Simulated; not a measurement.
# Si on the Ta site in KTaF₆: how the atoms around it move

Si on the Ta site in KTaF₆, a crystal with space group P4̄c2: neutral, in a supercell of 64 atoms whose total spin moment was set to 1 μB. The atoms were relaxed with PBEsol.

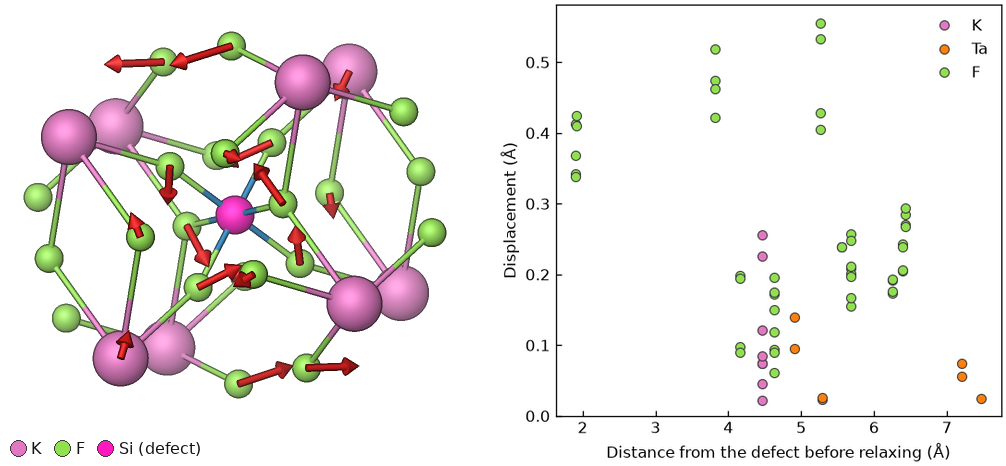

Left: the surroundings of the defect before relaxing, with arrows 3 times as long as the displacements. Right: how far each other atom moves.

The nearest neighbours of the Si atom are six F. Their distance from it shrinks from 1.91 to 1.69 Å on average. The largest displacement of another atom is 0.55 Å; beyond 5.3 Å, half the shortest distance between a defect and its periodic image, no atom moves by more than 0.30 Å.

Measured cost: 18 min on 4 threads of Arm Neoverse V1, shared host (relaxation of atoms, PBEsol, spin-polarised, K8Ta7SiF48, 64 atoms, k-mesh 1×1×1, cutoff 420 eV).
